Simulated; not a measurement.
# Which transitions make the dielectric constant of CaO?

Lime (CaO), cubic, space group Fm3̄m (No. 225), with a = 4.813 Å. The run used PBE, from independent transitions between the bands, on a mesh of 12 × 12 × 12 k-points, with Gaussian lines of 0.25 eV full width.

By the Kramers–Kronig relation, ε₂ at all energies fixes ε₁ at zero, which with the ions held still is ε∞.

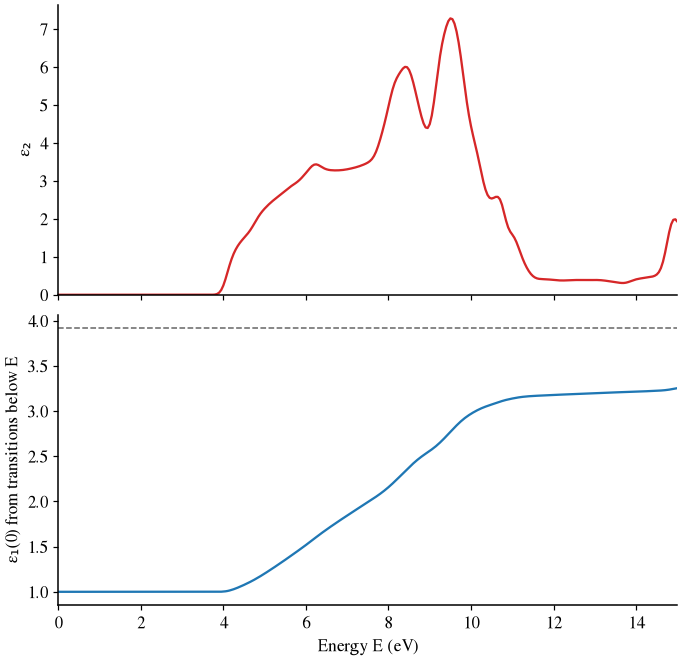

The lower curve adds up the transitions by ε₁(0) = 1 + (2/π) ∫ ε₂(E)/E dE, from zero to the energy on the axis. The dashed line marks where the run's own curve of ε₁ starts, 3.92. Half of what exceeds 1 is reached at 8.7 eV; transitions above 12 eV add 0.74. The integral ends at 3.25; the missing 0.67 belongs to transitions beyond the plot. Weighted with E instead of 1/E, the same integral counts electrons: up to 15 eV it comes to 3.0 electrons for each CaO.

Local fields, left out here, as a rule lower ε∞. The attraction between electron and hole is left out; with a gap this wide it binds excitons that shape the first part of a measured spectrum. PBE as a rule gives too small a gap, and with it too large a dielectric constant.

Values given without a source come from calculations.

Measured cost: 4.5 s on 4 threads of Intel Xeon Platinum 8488C (Sapphire Rapids), shared host (SCF and optical response, PBE, CaO, 2 atoms, k-mesh 8×8×8, cutoff 420 eV, dense mesh 12×12×12).
